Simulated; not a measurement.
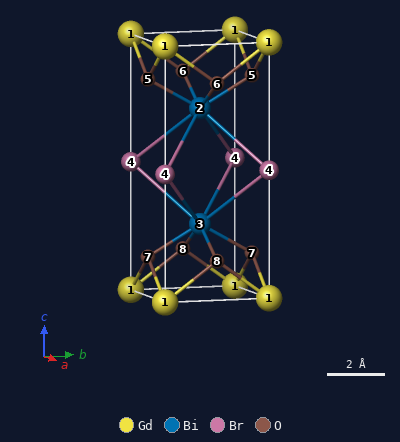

The input geometry (ball-and-stick view of the cell of the calculation, seen slightly off an axis; atoms are numbered from 1 in the order of the input). An atom can appear more than once, as a periodic image.

**GdBi$_{2}$BrO$_{4}$: single-point calculation**

- system: GdBi$_{2}$BrO$_{4}$ (8 atoms in the cell)
- method: DFT PBE+U, scalar-relativistic, plane waves, PAW, Ueff = 3 eV on Gd f, spin-polarised

The structure derives from an entry of the Crystallography Open Database. Figures and captions count atoms from 1; the log counts them from 0 in places.

Input:
```yaml
crystal:
  lattice:
    - [3.90874289, 0.0, 0.0]
    - [0.0, 3.90874289, 0.0]
    - [0.0, 0.0, 9.20247183]
  atoms:
    - { symbol: Gd, position: [0.0, 0.0, 0.0], spin: 7.0 }
    - { symbol: Bi, position: [0.5, 0.5, 0.7265] }
    - { symbol: Bi, position: [0.5, 0.5, 0.2735] }
    - { symbol: Br, position: [0.0, 0.0, 0.5] }
    - { symbol: O, position: [0.5, 0.0, 0.847] }
    - { symbol: O, position: [0.0, 0.5, 0.847] }
    - { symbol: O, position: [0.5, 0.0, 0.153] }
    - { symbol: O, position: [0.0, 0.5, 0.153] }
basis:
  ecutwfc: 420
kpoints:
  mp_grid: { grid: [6, 6, 2] }
hamiltonian:
  xc: pbe
  hubbard: { sites: [{ species: Gd, l: f, u_eff: 3.0 }] }
scf:
  occupations: { method: gaussian, width: 0.1 }
  lower_state_search: "off"
output:
  forces: true
  stress: true
  eigenvalues: true
  populations: true
  hubbard: { sites: [{ species: Gd, l: f }] }
magnetization:
  spin_polarized: true
```

Launch command:
```bash
dft run input.yaml --threads 8 --pin off --max-ram 14336MiB --backend cpu --events-out ev --progress --plain --runs-dir out
```

Log:
```
Gd: projections on atomic orbitals take those of the free atom [Kr 4d10] 4f7 5s2 5p6 5d1 6s2, of charge +0.00 (hamiltonian.pseudopotentials.projection_atoms); the dataset's partial waves leave at most 2.5e-4 of an orbital's norm unspanned inside its sphere
Bi: projections on atomic orbitals take those of the free atom [Xe 4f14] 5d10 6s2 6p3, of charge +0.00 (hamiltonian.pseudopotentials.projection_atoms); the dataset's partial waves leave at most 4.7e-5 of an orbital's norm unspanned inside its sphere
Br: projections on atomic orbitals take those of the free atom [Ar 3d10] 4s2 4p5, of charge +0.00 (hamiltonian.pseudopotentials.projection_atoms); the dataset's partial waves leave at most 2.8e-6 of an orbital's norm unspanned inside its sphere
O: projections on atomic orbitals take those of the free atom [He] 2s2 2p4, of charge +0.00 (hamiltonian.pseudopotentials.projection_atoms); the dataset's partial waves leave at most 1.9e-8 of an orbital's norm unspanned inside its sphere
Engine: dft, aarch64-unknown-linux-gnu
Pseudopotentials: kind: paw
Pseudopotential: Gd, paw, valence charge 18, recommended cutoff 420 eV (normal), Gd.paw
Pseudopotential: Bi, paw, valence charge 15, recommended cutoff 420 eV (normal), Bi.paw
Pseudopotential: Br, paw, valence charge 7, recommended cutoff 420 eV (normal), Br.paw
Pseudopotential: O, paw, valence charge 6, recommended cutoff 420 eV (normal), O.paw
Functional definition: PBE
  parameter kappa = 0.804
  parameter beta = 0.06672455060314922
  exchange = pbe_x(kappa = kappa, mu = beta*pi^2/3)
  correlation = pbe_c(beta = beta)
Crystal: 8 atoms, lattice volume = 140.598 Å³
Basis set: ecut = 420 eV, 2751 PW (Γ), exchange–correlation on 54×54×128 points (8 copies of the dense FFT grid, shifted against one another)
Bands: 52, of which v1, the nominal top of the filled ones, is band 40 counted from 1 (39 counted from 0)
Symmetry: 16 space group operations
Space group: P4/mmm (ITA 123), of the structure as read, at distance tolerance 5.2e-5 Å
Magnetic group: BNS 123.339 (UNI 999), of the structure as read, at distance tolerance 5.2e-5 Å
k-points: 20 of 72
Non-local potential: Gd, projectors of the file, l = 0: 3, l = 1: 2, l = 2: 2, l = 3: 3
Non-local potential: Bi, projectors of the file, l = 0: 2, l = 1: 2, l = 2: 2, l = 3: 2
Non-local potential: Br, projectors of the file, l = 0: 2, l = 1: 2, l = 2: 2
Non-local potential: O, projectors of the file, l = 0: 2, l = 1: 2, l = 2: 1
PAW form: soft (Blöchl's): semilocal exchange-correlation on the pseudo side does not see the compensation charge
PAW one-centre angular grid: Gd, 590 points (default); XC on 64 Gauss nodes
PAW one-centre angular grid: Bi, 590 points (default); XC on 64 Gauss nodes
PAW one-centre angular grid: Br, 110 points (default); XC on 64 Gauss nodes
PAW one-centre angular grid: O, 110 points (default); XC on 64 Gauss nodes
Initial density: superposition of atomic densities (chi_scale 0.1, normalization cell, long waves kept (reshape's long-wave potential 0.19 eV rms))
Starting moments: Σ|m| = 7 μB on 1 of 8 sites
Initial wavefunctions: pseudopotential atomic-orbital guess
Functional: x = pbe(κ = 0.804, μ = 0.2195149727645171), c = pbe(β = 0.06672455060314922)
SCF iter   1: F=—  HF=-39185.641641 eV  |F-HF|=—  |Δ(HF+E_count)|=         —  Δρ=2.70e-1 (↑1.36e-1 ↓2.70e-1)  dr2=3.90e2  dr2_m=8.63e0  M=2.683 μB ∫|m|=2.803 μB  β_m=0.30  ethr=3.10e-3  ⟨swp⟩=6.3  Hψ=7719  notcnv=0  defer=2
preconditioner: auto → Kerker (q_TF=auto, 2.478 Å⁻¹)  [metal: Δε(μ)=0.013 eV  Ē_g=15.029 eV  σ=0.100 eV  W_gap=0.07  n_scr=38 (ndim 8)  ℏωp=27.5 eV  f_vac=0.000  D(μ)=15.40/eV (n_scr^D=200)]
spin=Collinear: Kerker preconditioning applied to the charge; magnetization (m = ρ↑ − ρ↓) channel mixes plain (no charge-response kernel on spin).
SCF iter   2: F=—  HF=-39236.453938 eV  |F-HF|=—  |Δ(HF+E_count)|=    5.08e1  Δρ=4.28e-1 (↑4.28e-1 ↓2.11e-1)  dr2=6.88e2  dr2_m=1.78e1  M=0.174 μB ∫|m|=0.447 μB  β_m=0.30  ethr=3.10e-3  ⟨swp⟩=9.7  Hψ=7958  notcnv=0  defer=188
SCF iter   3: F=—  HF=-39181.036127 eV  |F-HF|=—  |Δ(HF+E_count)|=    5.54e1  Δρ=1.98e-1 (↑1.54e-1 ↓1.98e-1)  dr2=5.51e0  dr2_m=3.92e1  M=7.000 μB ∫|m|=7.058 μB  β_m=1.00  ethr=3.10e-3  ⟨swp⟩=4.6  Hψ=5816  notcnv=0  defer=190
SCF iter   4: F=—  HF=-39172.986280 eV  |F-HF|=—  |Δ(HF+E_count)|=    8.05e0  Δρ=3.06e-2 (↑1.70e-2 ↓3.06e-2)  dr2=3.03e0  dr2_m=2.24e-1  M=7.000 μB ∫|m|=7.049 μB  β_m=1.00  ethr=3.10e-3  ⟨swp⟩=4.0  Hψ=5509  notcnv=0  defer=187
SCF iter   5: F=—  HF=-39178.414522 eV  |F-HF|=—  |Δ(HF+E_count)|=    5.43e0  Δρ=1.93e-2 (↑1.17e-2 ↓1.93e-2)  dr2=2.19e0  dr2_m=2.53e-2  M=7.000 μB ∫|m|=7.000 μB  β_m=0.30  ethr=3.10e-3  ⟨swp⟩=4.0  Hψ=4868  notcnv=0  defer=183
Mixer restart at iter 5: flushing history
spin-set hold released at iteration 5 (site moments contracting): the magnetisation degrees of freedom join the quasi-Newton model from the next iteration; the mixer history was flushed
SCF iter   6: F=—  HF=-39181.034542 eV  |F-HF|=—  |Δ(HF+E_count)|=    2.62e0  Δρ=5.00e-3 (↑4.95e-3 ↓5.00e-3)  dr2=4.44e-1  dr2_m=4.11e-3  M=7.000 μB ∫|m|=7.013 μB  β_m=0.59  ethr=2.78e-3  ⟨swp⟩=3.9  Hψ=4793  notcnv=0  defer=130
SCF iter   7: F=—  HF=-39184.350038 eV  |F-HF|=—  |Δ(HF+E_count)|=    3.32e0  Δρ=1.80e-2 (↑1.10e-2 ↓1.80e-2)  dr2=1.17e0  dr2_m=2.01e-2  M=7.000 μB ∫|m|=7.001 μB  β_m=0.51  ethr=5.61e-4  ⟨swp⟩=3.7  Hψ=5048  notcnv=0  defer=130
SCF iter   8: F=—  HF=-39183.826398 eV  |F-HF|=—  |Δ(HF+E_count)|=   5.24e-1  Δρ=5.58e-3 (↑1.60e-3 ↓5.58e-3)  dr2=1.21e-1  dr2_m=9.66e-3  M=7.000 μB ∫|m|=7.037 μB  β_m=0.59  ethr=5.61e-4  ⟨swp⟩=4.4  Hψ=4784  notcnv=0  defer=146
SCF iter   9: F=—  HF=-39183.807997 eV  |F-HF|=—  |Δ(HF+E_count)|=   1.84e-2  Δρ=3.29e-3 (↑1.39e-3 ↓3.29e-3)  dr2=6.92e-2  dr2_m=4.22e-3  M=7.000 μB ∫|m|=7.040 μB  β_m=0.79  ethr=1.53e-4  ⟨swp⟩=2.4  Hψ=2842  notcnv=0  defer=144
SCF iter  10: F=—  HF=-39183.799605 eV  |F-HF|=—  |Δ(HF+E_count)|=   8.39e-3  Δρ=1.16e-3 (↑1.16e-3 ↓8.69e-4)  dr2=1.80e-2  dr2_m=1.51e-4  M=7.000 μB ∫|m|=7.040 μB  β_m=0.68  ethr=8.76e-5  ⟨swp⟩=2.6  Hψ=2969  notcnv=0  defer=144
SCF iter  11: F=—  HF=-39183.796483 eV  |F-HF|=—  |Δ(HF+E_count)|=   3.12e-3  Δρ=5.90e-4 (↑5.36e-4 ↓5.90e-4)  dr2=3.19e-3  dr2_m=3.21e-4  M=7.000 μB ∫|m|=7.041 μB  β_m=0.84  ethr=2.28e-5  ⟨swp⟩=2.3  Hψ=3174  notcnv=0  defer=141
SCF iter  12: F=—  HF=-39183.796248 eV  |F-HF|=—  |Δ(HF+E_count)|=   2.35e-4  Δρ=2.36e-4 (↑2.36e-4 ↓2.04e-4)  dr2=7.75e-4  dr2_m=6.25e-6  M=7.000 μB ∫|m|=7.041 μB  β_m=0.92  ethr=4.04e-6  ⟨swp⟩=2.1  Hψ=3030  notcnv=0  defer=141
SCF iter  13: F=—  HF=-39183.796130 eV  |F-HF|=—  |Δ(HF+E_count)|=   1.18e-4  Δρ=9.91e-5 (↑7.98e-5 ↓9.91e-5)  dr2=1.91e-4  dr2_m=7.60e-7  M=7.000 μB ∫|m|=7.041 μB  β_m=0.96  ethr=9.81e-7  ⟨swp⟩=1.6  Hψ=2134  notcnv=0  defer=141
SCF iter  14: F=—  HF=-39183.796120 eV  |F-HF|=—  |Δ(HF+E_count)|=   1.02e-5  Δρ=5.13e-5 (↑2.57e-5 ↓5.13e-5)  dr2=1.49e-5  dr2_m=8.97e-7  M=7.000 μB ∫|m|=7.041 μB  β_m=0.98  ethr=2.42e-7  ⟨swp⟩=2.0  Hψ=3471  notcnv=0  defer=137
SCF iter  15: F=—  HF=-39183.796132 eV  |F-HF|=—  |Δ(HF+E_count)|=   1.24e-5  Δρ=1.50e-5 (↑9.81e-6 ↓1.50e-5)  dr2=1.28e-6  dr2_m=5.58e-8  M=7.000 μB ∫|m|=7.041 μB  β_m=0.99  ethr=1.88e-8  ⟨swp⟩=2.0  Hψ=2688  notcnv=0  defer=137
SCF iter  16: F=—  HF=-39183.796133 eV  |F-HF|=—  |Δ(HF+E_count)|=   1.10e-6  Δρ=6.17e-6 (↑5.67e-6 ↓6.17e-6)  dr2=4.79e-7  dr2_m=6.36e-10  M=7.000 μB ∫|m|=7.041 μB  β_m=1.00  ethr=1.61e-9  ⟨swp⟩=2.0  Hψ=3350  notcnv=0  defer=137
SCF iter  17: F=-39183.796133 eV  HF=-39183.796133 eV  |F-HF|=1.64e-8  |Δ(HF+E_count)|=   2.84e-7  Δρ=1.60e-6 (↑1.60e-6 ↓1.39e-6)  dr2=2.64e-8  dr2_m=2.63e-10  M=7.000 μB ∫|m|=7.041 μB  ethr=1.27e-10  ⟨swp⟩=13.0  Hψ=12133  notcnv=0
SCF 1 converged in 17 iterations: F = -39183.796133 eV  dr2 = 2.64e-8
  greatest PAW one-centre occupation: 0.999 electrons in one spin orbital (limit 2), on the Gd atom at site 0 (counted from 0), in its partial waves of l = 0
```

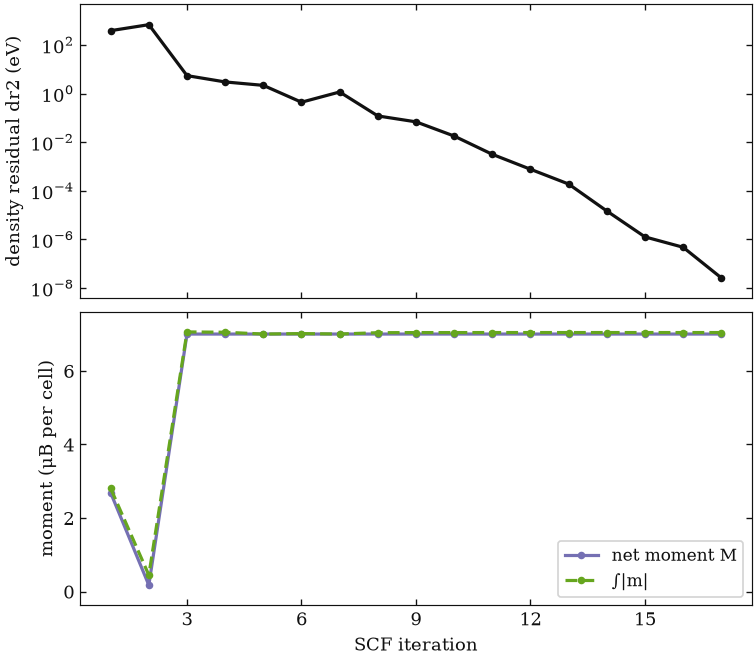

Convergence of the self-consistent field: density residual dr2 and magnetic moment against the SCF iteration. The residual comes down, with one marked jump up, by a factor of about 2.5, at step 7. The net moment goes from 2.7 to 7.0 μB per cell, with excursions between 0.2 and 7.0 on the way.

```
SCF converged after 17 iterations
Magnetization: 7.0000 μB (43.0000 up, 36.0000 down)
Absolute magnetization: 7.0411 μB (∫|ρ↑−ρ↓|, with the PAW one-centre terms)
Spin contamination: 0.0068 ħ² per cell (⟨S²⟩ above its minimum at these occupations)
Per-site moments (μB) at R_I (Å): [(6.867170365470155, 0.993600278639275), (0.0005217126480144131, 0.9269070691272718), (0.0005217126480139591, 0.926907069127272), (0.000298309732844608, 1.4279705936263691), (-0.0038325116956342184, 0.9269070691272718), (-0.0038325116956348395, 0.9269070691272718), (-0.003832511695634515, 0.926907069127272), (-0.003832511695634841, 0.926907069127272)]
Free energy (F): -39183.796133 eV
Harris-Foulkes:  -39183.796133 eV  (|F-HF|=1.64e-8)
Internal energy: -39183.796133 eV  (E = F + TS)
E sigma→0 (E₀):  -39183.796133 eV
Fermi energy:    9.928562 eV
--- Per-component energies (eV) ---
  E_band       = -194.748996
  E_kinetic    = 1843.144176
  E_local      = -8285.580512  (includes V_loc(G=0)·N_el)
  E_nonlocal   = 1678.834294
  E_hartree    = 3219.103665
  E_xc         = -1099.562368
  E_vxc        = -1026.645549  (∫ρ·V_xc dr)
  E_hubbard    = 0.109690  (on-site DFT+U / exact-exchange correction)
  E_vhub       = -10.382311  (the Hubbard potential's part of the band-sum identity)
  E_paw        = -30655.367552  (= ΣΔE_a)
  E_vpaw       = -832.339712  (= ΣTr[D̂ρ^β])
  E_aug_tail   = 0.008890  (compensation charges beyond the density's cutoff)
  E_ewald      = -5884.486416
  E_smearing   = -0.000000  (= −TS)
  E_closure    = 0.000000  (closes the sum)
  Σ components = -39183.796133   (vs F -39183.796133, Δ=0.00e0)
--- Forces (eV/Å), atoms counted from 1 ---
  atom   1  Gd    -0.00000000    -0.00000000     0.00000000
  atom   2  Bi     0.00000000     0.00000000    -0.02781289
  atom   3  Bi     0.00000000     0.00000000     0.02781289
  atom   4  Br    -0.00000000     0.00000000     0.00000000
  atom   5  O      0.00000000     0.00000000    -0.04328542
  atom   6  O      0.00000000     0.00000000    -0.04328542
  atom   7  O      0.00000000     0.00000000     0.04328542
  atom   8  O      0.00000000     0.00000000     0.04328542
  max |Σ_I F_I| component: 8.33e-17 eV/Å
--- Stress (GPa, compression-positive) ---
        2.756953       0.000000       0.000000
        0.000000       2.756953       0.000000
        0.000000       0.000000       2.489395
  P = ⅓ Tr σ = 2.6678 GPa (26.678 kbar)
--- Band table (eV; the first three rows and the last of 40) ---
  k-point 0 ↑: bands = ["-33.4118", "-12.9116", "-12.9083", "-12.7691", "-12.7597", "-12.7534", "-12.7534", "-12.7481", "-12.7481", "-12.6668", "-12.6665", "-11.4236", "-10.8127", "-10.8127", "-8.7306", "-7.6801", "-6.7147", "-6.4397", "-4.6796", "0.8998", "0.9492", "4.9506", "4.9506", "5.0710", "5.0710", "5.4515", "5.4515", "5.5201", "5.5322", "5.5650", "5.8370", "5.8370", "6.5271", "6.6944", "7.4919", "7.9386", "7.9386", "8.0144", "8.0144", "8.5091", "8.6808", "8.6808", "8.9311", "10.5172", "12.9350", "14.5231", "14.5652", "14.5652", "15.1422", "15.4478", "15.4478", "16.0179"]
  k-point 1 ↑: bands = ["-33.4118", "-12.9113", "-12.9086", "-12.7696", "-12.7591", "-12.7509", "-12.7509", "-12.7507", "-12.7507", "-12.6668", "-12.6665", "-11.4242", "-10.8127", "-10.8127", "-8.7209", "-7.6957", "-6.7147", "-6.4397", "-4.6656", "0.6534", "1.1985", "4.9097", "4.9097", "5.1029", "5.1029", "5.4516", "5.4516", "5.5200", "5.5300", "5.5650", "5.8652", "5.8652", "6.5297", "6.6853", "7.5685", "7.8386", "7.8386", "8.0891", "8.0891", "8.5013", "8.6773", "8.6773", "8.7072", "10.9324", "12.4052", "14.6575", "14.6990", "14.6990", "15.1422", "15.3094", "15.3094", "16.2326"]
  k-point 2 ↑: bands = ["-33.4092", "-12.9004", "-12.8938", "-12.7819", "-12.7807", "-12.7523", "-12.7508", "-12.7476", "-12.7426", "-12.6709", "-12.6704", "-11.3350", "-11.0104", "-10.8080", "-8.4612", "-7.6649", "-6.7108", "-6.5518", "-4.6134", "0.6812", "0.8298", "4.8747", "4.9871", "5.0708", "5.1517", "5.4543", "5.4579", "5.5270", "5.6018", "5.6056", "5.6493", "5.8252", "6.5688", "6.8362", "7.3647", "7.5688", "7.7216", "8.0637", "8.0702", "8.3869", "8.4707", "8.5262", "9.0135", "11.5246", "12.8828", "14.1212", "14.7513", "14.7553", "14.8160", "14.9141", "15.5988", "16.6679"]
  k-point 19 ↓: bands = ["-30.3307", "-12.8694", "-12.8694", "-12.8541", "-12.8541", "-12.7267", "-12.7173", "-12.7026", "-12.6991", "-12.6780", "-12.6779", "-9.7263", "-9.7263", "-8.6800", "-7.2801", "-7.2801", "-6.1337", "-6.1337", "-4.2300", "-1.0659", "-1.0316", "5.4812", "5.7379", "5.7379", "6.2693", "6.2693", "6.3569", "6.4007", "6.8615", "7.4598", "7.4598", "7.6206", "8.3920", "8.4649", "8.5110", "8.8619", "12.7768", "12.7768", "13.6723", "13.7765", "13.8094", "13.8094", "13.8595", "13.8595", "14.1086", "14.3626", "14.3639", "14.3639", "14.3756", "16.3350", "16.4952", "17.2564"]
Occupation matrices written to [file]
--- Löwdin populations: 8 sites ---
  site symbol       q [e]    m [muB]
     0     Gd     16.9563     6.9839
     1     Bi     13.6693     0.0028
     2     Bi     13.6693     0.0028
     3     Br      7.4401    -0.0001
     4      O      6.7463     0.0014
     5      O      6.7463     0.0014
     6      O      6.7463     0.0014
     7      O      6.7463     0.0014
  spilling = 0.003544 (of n_electrons = 79.000000)
--- Occupation matrices: 1 shell (run DFT+U table (all-electron-ortho-atomic); ε = 3.11e-4) ---
  Gd0 f_4F: site group D4h (4/mmm)
  Gd0 f_4F up     Tr n = 6.9968  λ = 0.999 1.000 1.000 1.000 1.000 1.000 1.000  [z(x2-y2) 1.00 (A2u 1.00) B2u(1.00) | 6× z3 0.17 (T1u 0.50) Eu(0.67)]
  Gd0 f_4F dn     Tr n = 0.0710  λ = 0.004 0.005 0.005 0.009 0.010 0.010 0.027  [xyz 1.00 (T2u 1.00) B1u(1.00) | 2× x(x2-3y2) 0.29 (T2u 0.96) Eu(1.00) | 3× z3 0.33 (T1u 0.97) Eu(0.67) | z(x2-y2) 1.00 (A2u 1.00) B2u(1.00)]
  Tr n, λ and their labels are of the run-group-symmetrised matrices; stabiliser: 16 of 32 elements of G0×{1,Θ} (closed), max defect 2.8e-15 at τ = 6.6e-5
```

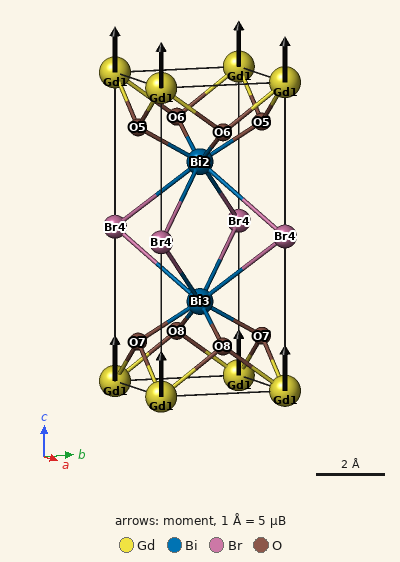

Magnetic moments of the sites as black arrows (ball-and-stick view of the cell of the calculation, seen slightly off an axis; atoms are numbered from 1 in the order of the input); small moments hardly show. The run is collinear, so the axis drawn is arbitrary. Site moments: Gd1 (6.87 μB). They are counted near the atoms and needn't add up to the moment of the cell.

Summary:

| quantity | value |
| --- | --- |
| outcome | converged |
| space group (tolerance 0.01 Å) | P4/mmm (123) |
| electrons treated | 79 |
| free energy | −39183.7961 eV |
| Fermi energy | 9.929 eV |
| gap on the k-point mesh | 1.18 eV |
| net moment of the cell | 7.00 μB |
| integrated absolute moment | 7.04 μB |
| pressure | 2.67 GPa |
| largest force (length of the vector) | 0.043 eV/Å |
| hardware | 8 threads of Arm Neoverse V2, 24 GiB of memory available, shared host |
| wall time | 6.2 s (CPU time 42 s) |
| peak memory | 0.93 GiB |

The electronic state found may not be the lowest one. DFT+U on an f shell has many self-consistent states, and spin–orbit coupling is left out here.
